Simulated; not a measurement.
# Single-point calculation of VSn7O16 (charge +1) (part 1 of 2)

- system: VSn7O16 (defect cell, 24 atoms in the cell, total charge +1)
- method: DFT, PBE, plane waves, PAW, spin-polarised

The structure derives from a Materials Project entry.

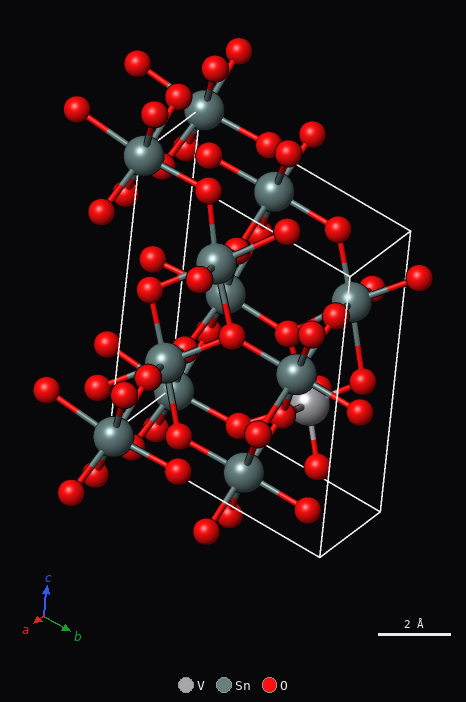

*The structure as given in the input (ball-and-stick view of the cell of the calculation, seen slightly off an axis; bonded neighbours outside the cell are drawn too). An atom can appear more than once, as a periodic image.*

**The input**
```yaml
crystal:
  lattice:
    - [4.8271903452, -4.8271903452, 0.0]
    - [4.8271903452, 4.8271903452, 0.0]
    - [-4.8271903452, 0.0, 6.4763045089]
  atoms:
    - { symbol: V, position: [0.1058011522, 0.652564908, 0.2491357278], spin: 2.0 }
    - { symbol: Sn, position: [0.3760017299, 0.8640005964, 0.74881469] }
    - { symbol: Sn, position: [0.6271822946, 0.1208480495, 0.2491419877] }
    - { symbol: Sn, position: [0.8763278745, 0.3642816117, 0.7494651912] }
    - { symbol: Sn, position: [0.4943142662, 0.4937731448, -0.0009156071] }
    - { symbol: Sn, position: [0.7443734311, 0.7438086984, 0.49918033] }
    - { symbol: Sn, position: [0.0051904237, 0.0196753717, 0.0034076426] }
    - { symbol: Sn, position: [0.2509363825, 0.2654168987, 0.4948685602] }
    - { symbol: O, position: [0.8403046585, 0.6246678524, 0.2491470647] }
    - { symbol: O, position: [0.0689103973, 0.8735204926, 0.7498996936] }
    - { symbol: O, position: [0.3218311981, 0.1261652062, 0.2491375522] }
    - { symbol: O, position: [0.5681500071, 0.3727140525, 0.7483805544] }
    - { symbol: O, position: [0.4331264906, 0.6219253672, 0.2491307446] }
    - { symbol: O, position: [0.685278503, 0.8769858035, 0.7541444202] }
    - { symbol: O, position: [0.9333634584, 0.128118653, 0.2491459044] }
    - { symbol: O, position: [0.1802707777, 0.3719126541, 0.7441194246] }
    - { symbol: O, position: [0.0120868459, 0.328118751, 0.0147868931] }
    - { symbol: O, position: [0.246459454, 0.5624989469, 0.4835420126] }
    - { symbol: O, position: [0.5047713912, 0.8005219683, 0.0003222274] }
    - { symbol: O, position: [0.7535719747, 0.0493205811, 0.4979329496] }
    - { symbol: O, position: [0.0182360402, 0.7013685942, 0.0325331059] }
    - { symbol: O, position: [0.2348514162, 0.917951695, 0.4657231934] }
    - { symbol: O, position: [0.5009520629, 0.1864978352, -0.0049274894] }
    - { symbol: O, position: [0.7550076873, 0.4405605985, 0.5032295417] }
  host:
    lattice:
      - [4.8271903452, 0.0, 0.0]
      - [0.0, 4.8271903452, 0.0]
      - [0.0, 0.0, 3.2381522545]
    atoms:
      - { symbol: Sn, position: [0.5, 0.5, 0.5] }
      - { symbol: Sn, position: [0.0, 0.0, 0.0] }
      - { symbol: O, position: [0.1934234766, 0.8065765234, 0.5] }
      - { symbol: O, position: [0.8065765234, 0.1934234766, 0.5] }
      - { symbol: O, position: [0.3065765234, 0.3065765234, 0.0] }
      - { symbol: O, position: [0.6934234766, 0.6934234766, 0.0] }
total_charge: 1
basis:
  ecutwfc: 420
  xc_grid: 2
  precision: f64
kpoints:
  mp_grid: { grid: [4, 4, 4], shift: [0.0, 0.0, 0.0] }
hamiltonian:
  xc: pbe
scf:
  occupations: { method: gaussian, width: 0.01 }
  eigensolver: { kind: davidson }
output:
  forces: true
  eigenvalues: true
magnetization:
  spin_polarized: true
```

Command:
```bash
dft run input.yaml --threads 4 --pin off --max-ram 10240MiB --backend cpu --events-out ev --progress --plain --runs-dir out
```

**What the program printed**
```
Engine: dft, aarch64-unknown-linux-gnu
Pseudopotentials: kind: paw
Pseudopotential: V, paw, valence charge 13, recommended cutoff 420 eV (normal), V.paw
Pseudopotential: Sn, paw, valence charge 14, recommended cutoff 420 eV (normal), Sn.paw
Pseudopotential: O, paw, valence charge 6, recommended cutoff 420 eV (normal), O.paw
Functional definition: PBE
  parameter kappa = 0.804
  parameter beta = 0.06672455060314922
  exchange = pbe_x(kappa = kappa, mu = beta*pi^2/3)
  correlation = pbe_c(beta = beta)
Crystal: 24 atoms, lattice volume = 301.819 Å³
Basis set: ecut = 420 eV, 5921 PW (Γ), exchange–correlation on 96×96×108 points (8 copies of the dense FFT grid, shifted against one another)
Bands: 128, of which v1, the nominal top of the filled ones, is band 103 counted from 1 (102 counted from 0)
Symmetry: 1 space group operations
Space group: P1 (ITA 1), of the structure as read, at distance tolerance 6.7e-5 Å
Magnetic group: BNS 1.1 (UNI 1), of the structure as read, at distance tolerance 6.7e-5 Å
k-points: 36 of 64 (time reversal used)
Non-local potential: V, projectors of the file, l = 0: 3, l = 1: 2, l = 2: 3, l = 3: 1
Non-local potential: Sn, projectors of the file, l = 0: 2, l = 1: 2, l = 2: 2, l = 3: 2
Non-local potential: O, projectors of the file, l = 0: 2, l = 1: 2, l = 2: 1
PAW form: soft (Blöchl's): semilocal exchange-correlation on the pseudo side does not see the compensation charge
PAW one-centre angular grid: V, 590 points (default); XC on 64 Gauss nodes
PAW one-centre angular grid: Sn, 590 points (default); XC on 64 Gauss nodes
PAW one-centre angular grid: O, 110 points (default); XC on 64 Gauss nodes
Initial density: superposition of atomic densities (chi_scale 0.1, normalization cell, long waves kept (reshape's long-wave potential 0.02 eV rms))
Starting moments: Σ|m| = 2 μB on 1 of 24 sites
Initial wavefunctions: pseudopotential atomic-orbital guess
Functional: x = pbe(κ = 0.804, μ = 0.2195149727645171), c = pbe(β = 0.06672455060314922)
iter 1 solved again at ethr=8.58e-3 eV; its pass at ethr=1.00e-1 eV (dr2=1.77e1 eV) is discarded
SCF iter   1: F=—  HF=-54177.037382 eV  |F-HF|=—  |Δ(HF+E_count)|=         —  Δρ=5.28e-2 (↑5.28e-2 ↓5.20e-2)  dr2=1.74e1  dr2_m=2.36e0  M=0.000 μB ∫|m|=0.288 μB  β_m=0.30  ethr=8.58e-3  ⟨swp⟩=2.4  Hψ=44821  notcnv=0
Mixer restart at iter 1: flushing history
preconditioner: auto → Resta (q_TF=auto, 2.560 Å⁻¹)  ε∞=3.8  [insulator: Δε(μ)=1.343 eV  Ē_g=18.101 eV  σ=0.010 eV  W_gap=1.00  n_scr=84 (ndim 8)  ℏωp=30.1 eV  f_vac=0.000  D(μ)=0.00/eV (n_scr^D=0)  ε∞_Penn≈3.8]
spin=Collinear: Resta preconditioning applied to the charge; magnetization (m = ρ↑ − ρ↓) channel mixes plain (no charge-response kernel on spin).
SCF iter   2: F=—  HF=-54173.048698 eV  |F-HF|=—  |Δ(HF+E_count)|=    3.99e0  Δρ=3.61e-2 (↑3.38e-2 ↓3.61e-2)  dr2=6.77e0  dr2_m=1.17e0  M=0.000 μB ∫|m|=0.261 μB  β_m=0.54  ethr=8.44e-3  ⟨swp⟩=2.0  Hψ=18432  notcnv=0
iter 3 solved again at ethr=2.21e-4 eV; its pass at ethr=3.29e-3 eV (dr2=4.55e-1 eV) is discarded
SCF iter   3: F=—  HF=-54171.112526 eV  |F-HF|=—  |Δ(HF+E_count)|=    1.94e0  Δρ=9.30e-3 (↑9.30e-3 ↓7.60e-3)  dr2=4.15e-1  dr2_m=7.49e-2  M=0.000 μB ∫|m|=0.114 μB  β_m=0.59  ethr=2.21e-4  ⟨swp⟩=6.6  Hψ=44531  notcnv=0  defer=59
eigensolver tolerance schedule: the retry pair's looser diagonalisation over-reported the residual by 0.10 of it (diagonalisation noise at 0.11 of the residual, at the tolerance the schedule requests for it); recorded, not acted on — ethr = c·dr2/N_el stays at c = 1.0e-1
SCF iter   4: F=—  HF=-54171.049025 eV  |F-HF|=—  |Δ(HF+E_count)|=   6.35e-2  Δρ=2.28e-3 (↑2.26e-3 ↓2.28e-3)  dr2=5.14e-2  dr2_m=1.80e-3  M=0.000 μB ∫|m|=0.048 μB  β_m=0.66  ethr=2.01e-4  ⟨swp⟩=3.4  Hψ=19920  notcnv=0  defer=24
SCF iter   5: F=—  HF=-54171.070301 eV  |F-HF|=—  |Δ(HF+E_count)|=   2.13e-2  Δρ=1.71e-3 (↑1.71e-3 ↓1.67e-3)  dr2=3.23e-2  dr2_m=1.83e-4  M=0.000 μB ∫|m|=0.022 μB  β_m=0.61  ethr=2.50e-5  ⟨swp⟩=6.4  Hψ=25996  notcnv=0  defer=60
SCF iter   6: F=—  HF=-54171.071904 eV  |F-HF|=—  |Δ(HF+E_count)|=   1.60e-3  Δρ=6.41e-4 (↑6.41e-4 ↓5.84e-4)  dr2=4.34e-3  dr2_m=5.94e-5  M=0.000 μB ∫|m|=0.011 μB  β_m=0.67  ethr=1.57e-5  ⟨swp⟩=4.3  Hψ=21360  notcnv=0  defer=41
SCF iter   7: F=—  HF=-54171.074030 eV  |F-HF|=—  |Δ(HF+E_count)|=   2.13e-3  Δρ=3.80e-4 (↑3.27e-4 ↓3.80e-4)  dr2=1.42e-3  dr2_m=7.03e-6  M=0.000 μB ∫|m|=0.004 μB  β_m=0.62  ethr=2.11e-6  ⟨swp⟩=6.0  Hψ=24940  notcnv=0  defer=51
SCF iter   8: F=—  HF=-54171.074139 eV  |F-HF|=—  |Δ(HF+E_count)|=   1.09e-4  Δρ=1.01e-4 (↑8.78e-5 ↓1.01e-4)  dr2=1.08e-4  dr2_m=9.42e-7  M=0.000 μB ∫|m|=0.001 μB  β_m=0.65  ethr=6.87e-7  ⟨swp⟩=3.7  Hψ=20069  notcnv=0  defer=37
SCF iter   9: F=—  HF=-54171.074207 eV  |F-HF|=—  |Δ(HF+E_count)|=   6.82e-5  Δρ=4.65e-5 (↑4.43e-5 ↓4.65e-5)  dr2=2.33e-5  dr2_m=1.49e-7  M=0.000 μB ∫|m|=0.001 μB  β_m=0.77  ethr=5.24e-8  ⟨swp⟩=3.2  Hψ=21830  notcnv=0  defer=17
SCF iter  10: F=—  HF=-54171.074224 eV  |F-HF|=—  |Δ(HF+E_count)|=   1.69e-5  Δρ=3.54e-5 (↑3.35e-5 ↓3.54e-5)  dr2=1.37e-5  dr2_m=1.26e-8  M=0.000 μB ∫|m|=0.000 μB  β_m=0.65  ethr=1.13e-8  ⟨swp⟩=3.2  Hψ=20699  notcnv=0  defer=15
SCF iter  11: F=—  HF=-54171.074223 eV  |F-HF|=—  |Δ(HF+E_count)|=   1.04e-6  Δρ=8.83e-6 (↑8.83e-6 ↓8.74e-6)  dr2=7.75e-7  dr2_m=4.48e-9  M=0.000 μB ∫|m|=0.000 μB  β_m=0.72  ethr=6.65e-9  ⟨swp⟩=3.2  Hψ=19014  notcnv=0  defer=12
SCF iter  12: F=—  HF=-54171.074224 eV  |F-HF|=—  |Δ(HF+E_count)|=   6.20e-7  Δρ=4.78e-6 (↑4.36e-6 ↓4.78e-6)  dr2=2.67e-7  dr2_m=8.99e-10  M=0.000 μB ∫|m|=0.000 μB  β_m=0.76  ethr=3.76e-10  ⟨swp⟩=3.5  Hψ=21034  notcnv=0  defer=9
SCF iter  13: F=—  HF=-54171.074224 eV  |F-HF|=—  |Δ(HF+E_count)|=   1.06e-7  Δρ=2.59e-6 (↑2.44e-6 ↓2.59e-6)  dr2=7.61e-8  dr2_m=1.50e-10  M=0.000 μB ∫|m|=0.000 μB  β_m=0.71  ethr=1.30e-10  ⟨swp⟩=3.1  Hψ=19880  notcnv=0  defer=9
SCF iter  14: F=-54171.074224 eV  HF=-54171.074224 eV  |F-HF|=5.51e-8  |Δ(HF+E_count)|=   1.30e-8  Δρ=2.14e-6 (↑2.14e-6 ↓2.02e-6)  dr2=6.53e-8  dr2_m=3.44e-11  M=0.000 μB ∫|m|=0.000 μB  ethr=3.69e-11  ⟨swp⟩=3.5  Hψ=20198  notcnv=0  defer=9
SCF 1 converged in 14 iterations: F = -54171.074224 eV  dr2 = 6.53e-8
  Residual-converged pass: ⟨swp⟩=2.5  Hψ=16565  notcnv=0  max |occ|·‖R‖ = 6.6e-6 eV (tolerance 6.7e-6 eV)  dr2=6.67e-8  dr2_m=3.54e-11  dr2_onsite=9.10e-9  max |Δocc| = 0.0e0
  greatest PAW one-centre occupation: 1.000 electrons in one spin orbital (limit 2), on the V atom at site 0 (counted from 0), in its partial waves of l = 0
```

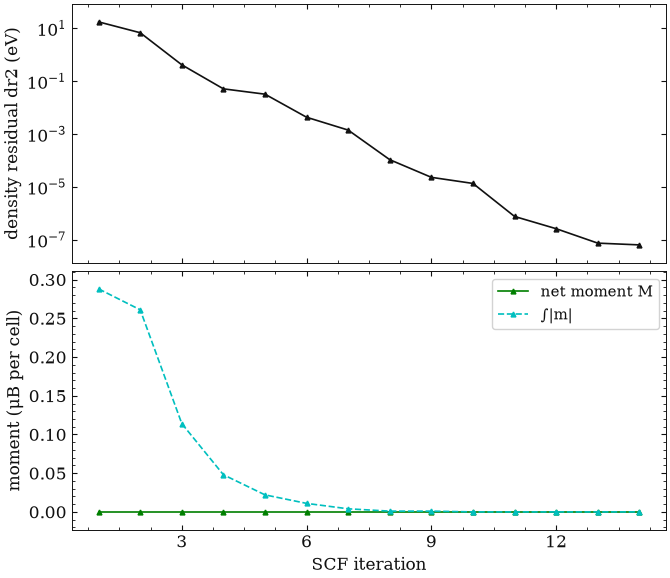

*Convergence of the self-consistent field: density residual dr2 and magnetic moment against the SCF iteration.*

The residual falls at every step. The net moment stays at 0.0 μB per cell, and ∫|m| falls to zero.

```
WARN: the starting moments were not kept: the SCF closed with an absolute magnetisation of 1.1e-5 μB, where they sum to 2 μB in size (1 site). That is at most 0.1 of that sum. Measured as dr2_m measures the in/out step, that magnetisation stands 1.8e-11 eV from none, at or under the dr2_threshold of 1.0e-7 eV: it is no larger than a step whose dr2_m would equal this threshold. The system may hold no moment; this SCF shows only that its start led to no more than that. To try another start: raise the starting moments (crystal.atoms[].spin, magnetization.per_species, magnetization.initial_magnetization, or on a non-collinear deck that types none of these the spinor_matrix: blocks that start its atoms; where the total moment is fixed, keep their sum and leave initial_magnetization as it is; typed ones take the place of any that the run laid by itself, positive ones on a crystal's lanthanoids without a Hubbard term where scf.initial_density.shell_occupations: [] is typed) or, if the notice of its spin-set hold's release reads "site moments contracting" or "site moments show no strong build", lengthen the hold (scf.mixing.spin_hold: { on: { confirm: 4 } }). Each may lead to a state that holds a moment. A second SCF, from the converged charge density, with the starting moments and any scf.initial_density.shell_occupations laid on it anew, would have followed, and was not run: the deck does not ask for one (magnetization.retry_lost_moments is false, the default). To let it run, set magnetization.retry_lost_moments: true and run the deck again, where that key's refused combinations let it; where memory then withholds it, that run's warning says so.
SCF converged after 14 iterations
Magnetization: 0.0000 μB (103.0000 up, 103.0000 down)
Absolute magnetization: 0.0000 μB (∫|ρ↑−ρ↓|, with the PAW one-centre terms)
Spin contamination: 0.0000 ħ² per cell (⟨S²⟩ above its minimum at these occupations)
Per-site moments (μB) at R_I (Å): [(-2.1579507061340125e-6, 0.7306841140710599), (-2.027664141137896e-8, 0.8534710694896616), (1.4528628569721136e-9, 0.8599943423556676), (-2.0852800277138203e-8, 0.8535146823157951), (-2.1941288443273034e-8, 0.8492683813763184), (-2.2184860702451886e-8, 0.8492950070496255), (-2.772565096349935e-8, 0.853104562079291), (-2.8944672913218418e-8, 0.8530755995896813), (1.0890025265821718e-6, 0.751772842864735), (7.1676915907227535e-9, 0.8656430606299448), (-4.3312724526649376e-8, 0.8548606879952161), (-1.8383540776727436e-9, 0.8656333517150302), (2.79254663071053e-7, 0.8492683813763184), (-2.3880540845168095e-8, 0.8603735368375959), (-4.7403673463613025e-8, 0.8562776979597875), (-1.731064531650984e-8, 0.86034412326688), (5.781750077459704e-7, 0.853104562079291), (5.901852610669101e-7, 0.8530755995896813), (-5.9413804571164834e-8, 0.8575995966948249), (-6.3084754429494e-8, 0.8575855603193024), (1.103655128235736e-6, 0.7307319604669503), (1.0985507525319295e-6, 0.7306841140710599), (-2.7328737964776564e-8, 0.860051295166705), (-2.3290450073510128e-8, 0.8600592257251618)]
Free energy (F): -54171.074224 eV
Harris-Foulkes:  -54171.074224 eV  (|F-HF|=5.51e-8)
Internal energy: -54171.074224 eV  (E = F + TS)
E sigma→0 (E₀):  -54171.074224 eV
```

Time and hardware: the run behind this (24 atoms in its input) needed 5.1 min of wall time on 4 threads of Arm Neoverse V1, with a peak memory of 2.1 GiB. The machine was shared, and the program was a development build.
